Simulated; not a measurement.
**CaSiN: what a guessed cell relaxes into**

Aim: relax a trial structure of CaSiN and see where it ends.

Method: DFT PBE, scalar-relativistic, plane waves, PAW.

### Step 1. The system as given

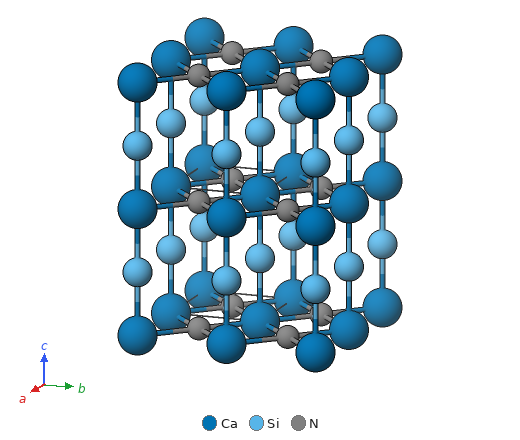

The starting structure, seen slightly off an axis (calcium blue, silicon blue, nitrogen grey). 2×2×2 cells are drawn. Atoms on the faces are drawn again on the opposite ones.

As a file:

```xyz
3
Lattice="3.2172 0.0000 0.0000 0.0000 3.2172 0.0000 0.0000 0.0000 4.4228" Properties=species:S:1:pos:R:3 pbc="T T T"
Ca    0.0000    0.0000    0.0000
Si    0.0000    0.0000    2.2114
N     1.6086    1.6086    0.0000
```

A structure generator made this guess: species swapped into a database cell of TiOF (P4/mmm, No. 123), with Ca on the Ti sites, N on the O sites and Si on the F sites. Its size is a rough estimate.

### Step 2. Probe: one point on a coarse mesh

File input.yaml:

```yaml
crystal:
  lattice:
    - [3.21716963, 0.0, 0.0]
    - [0.0, 3.21716963, 0.0]
    - [0.0, 0.0, 4.422848]
  atoms:
    - { symbol: Ca, position: [0.0, 0.0, 0.0] }
    - { symbol: Si, position: [0.0, 0.0, 0.5] }
    - { symbol: "N", position: [0.5, 0.5, 0.0] }
basis:
  ecutwfc: 420
kpoints:
  mp_grid: { grid: [6, 6, 4] }
hamiltonian:
  xc: pbe
scf:
  occupations: { method: gaussian, width: 0.1 }
  lower_state_search: "off"
output:
  forces: true
  stress: true
  eigenvalues: true
```

Run with:

```
$ dft run input.yaml --threads 1 --pin off --max-ram 2560MiB --backend cpu --events-out ev --progress --plain --runs-dir out
```

The log of the run, cut to the lines that bear on the results:

```text
Warning: RAYON_NUM_THREADS=1 ignored (pool sized by the plan → 1); use --threads N
[...]
Pseudopotentials: kind: paw
Pseudopotential: Ca, paw, valence charge 10, recommended cutoff 420 eV (normal), Ca.paw
Pseudopotential: Si, paw, valence charge 4, recommended cutoff 420 eV (normal), Si.paw
Pseudopotential: N, paw, valence charge 5, recommended cutoff 420 eV (normal), N.paw
Functional definition: PBE
[...]
Crystal: 3 atoms, lattice volume = 45.777 Å³
Basis set: ecut = 420 eV, 887 PW (Γ), exchange–correlation on 48×48×60 points (8 copies of the dense FFT grid, shifted against one another)
Bands: 14, of which v1, the nominal top of the filled ones, is band 10 counted from 1 (9 counted from 0)
Symmetry: 16 space group operations
[...]
SCF converged after 6 iterations
Free energy (F): -2831.126956 eV
[...]
E sigma→0 (E₀):  -2831.122851 eV
Entropy (-TS):   -0.008210 eV (-2.737 meV/atom)
Fermi energy:    8.183259 eV
[...]
--- Forces (eV/Å), atoms counted from 1 ---
  atom   1  Ca    -0.00000000     0.00000000     0.00000000
  atom   2  Si     0.00000000     0.00000000     0.00000000
  atom   3  N      0.00000000    -0.00000000    -0.00000000
[...]
--- Stress (GPa, compression-positive) ---
        3.730869       0.000000       0.000000
        0.000000       3.730869      -0.000000
        0.000000      -0.000000      72.711230
  P = ⅓ Tr σ = 26.7243 GPa (267.243 kbar)
--- Band table (eV; the first three rows and the last of 30) ---
  k-point 0: bands = ["-29.9522", "-12.1623", "-10.6605", "-10.6605", "-4.4358", "-0.2069", "6.3214", "8.4466", "8.4466", "11.1974", "11.8717", "12.1288", "12.1288", "13.3920"]
[...]
```

It took 1.2 s on 1 thread of Intel Xeon Platinum 8488C (Sapphire Rapids), shared host; peak memory 0.36 GiB.

Read-out: pressure 26.7 GPa, largest force 0.00 eV/Å, gap on this mesh none (metal). A cheap, loose relaxation comes first.

### Step 3. Spin check on a coarse mesh

Edit input.yaml of step 2 so:

```diff
@@ -8,3 +8,3 @@
     - { symbol: Si, position: [0.0, 0.0, 0.5] }
-    - { symbol: "N", position: [0.5, 0.5, 0.0] }
+    - { symbol: "N", position: [0.5, 0.5, 0.0], spin: 1.0 }
 basis:
@@ -22 +22,4 @@
   eigenvalues: true
+  populations: true
+magnetization:
+  spin_polarized: true
```

Run with:

```
$ dft run input.yaml --threads 1 --pin off --max-ram 2560MiB --backend cpu --events-out ev --progress --plain --runs-dir out
```

The log of the run, cut to the lines that bear on the results:

```text
[...]
SCF converged after 26 iterations
Magnetization: 0.0000 μB (9.5000 up, 9.5000 down)
Absolute magnetization: 0.0000 μB (∫|ρ↑−ρ↓|, with the PAW one-centre terms)
Spin contamination: 0.0000 ħ² per cell (⟨S²⟩ above its minimum at these occupations)
Per-site moments (μB) at R_I (Å): [(-8.840420588208046e-8, 0.9122124), (-2.7852755234068275e-7, 0.9122124), (5.6774168092774596e-6, 0.9383890154101715)]
[...]
  P = ⅓ Tr σ = 26.7240 GPa (267.240 kbar)
--- Band table (eV; the first three rows and the last of 60) ---
  k-point 0 ↑: bands = ["-29.9522", "-12.1622", "-10.6605", "-10.6605", "-4.4359", "-0.2069", "6.3214", "8.4466", "8.4466", "11.1974", "11.8717", "12.1289", "12.1289", "13.3920"]
[...]
--- Löwdin populations: 3 sites ---
  site symbol       q [e]    m [muB]
     0     Ca      8.2423    -0.0000
     1     Si      4.1213    -0.0000
     2      N      6.1182     0.0000
  spilling = 0.027276 (of n_electrons = 19.000000)
```

It took 4.1 s on 1 thread of Intel Xeon Platinum 8488C (Sapphire Rapids), shared host; peak memory 0.37 GiB.

By site:

```csv
atom,Löwdin electrons
Ca1,8.24
Si2,4.12
N3,6.12
```

The Löwdin counts miss 0.52 of the 19 electrons, which the atomic orbitals do not span, so they are no charges.

The same cell is solved with trial moments on N. The largest site moment that stays is 0.00 μB and the cell's total 0.00 μB. The workflow keeps spin only above 0.25 μB on a site, so the next run goes without spin.

(Continued in part 2 of 3.)
